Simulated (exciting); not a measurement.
# X-ray absorption near the Cl L₂,₃ edge of CdCl₂ from the Bethe–Salpeter equation

CdCl₂, trigonal, space group R3̄m (No. 166), with a = 3.850 Å and c = 17.460 Å. The absorbing Cl atom has three Cd at 2.66 Å as nearest neighbours. The all-electron program exciting solved the Bethe–Salpeter equation for the Cl L₂,₃ edge on LDA bands, with 27 empty bands on 3 × 3 × 3 k-points and a Lorentzian half width of 0.45 eV. The curves differ in how much of the interaction between the excited electron and the core hole they keep.

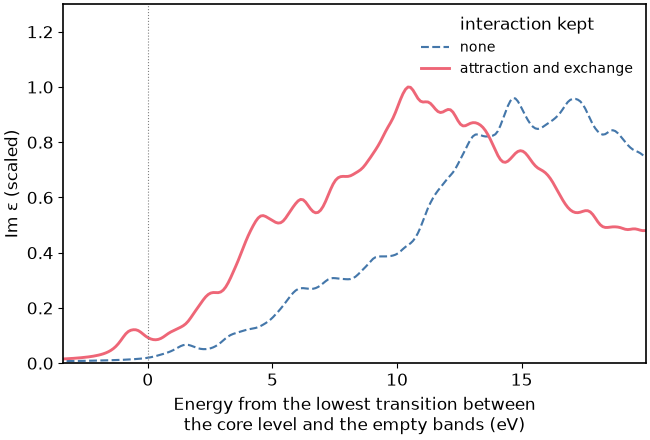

In the range drawn the curve without any interaction is highest at 14.7 and 17.1 eV, the one with the full interaction at 10.5 eV. Of the absorption drawn, the part below 3 eV rises from 2 to 6 %. The small maximum at −0.5 eV lies under the onset: there the electron is bound to the core hole. On 27 k-points such energies aren't converged. Leaving out the exchange part of the interaction changes the curve by at most 5 % of its height. Fine structure above the first lines is partly a ripple of the mesh. The computed onset is no measured edge energy, so only energy differences are shown.

Measured cost of this study's runs, whether or not they are used above (exciting, LDA, LAPW, CdCl2, 3 atoms), on shared hosts:

| run | k-mesh | empty bands | hardware | runs | wall time |
| --- | --- | --- | --- | --- | --- |
| SCF | 4×4×4 | – | 2 MPI ranks of Arm Neoverse V1 | 2 | 24 to 26 s each |
| core-level BSE | 3×3×3 | 27 | 2 MPI ranks of Arm Neoverse V1 | 1 | 20 min |
| independent-particle core spectrum, from stored matrix elements | 3×3×3 | 27 | 2 threads of Arm Neoverse V1 | 1 | 1.5 s |
| core-level BSE without exchange, from stored matrix elements | 3×3×3 | 27 | 2 threads of Arm Neoverse V1 | 1 | 72 s |

Each time is that of one step. Some steps read the files of earlier runs, which need not all be listed here.
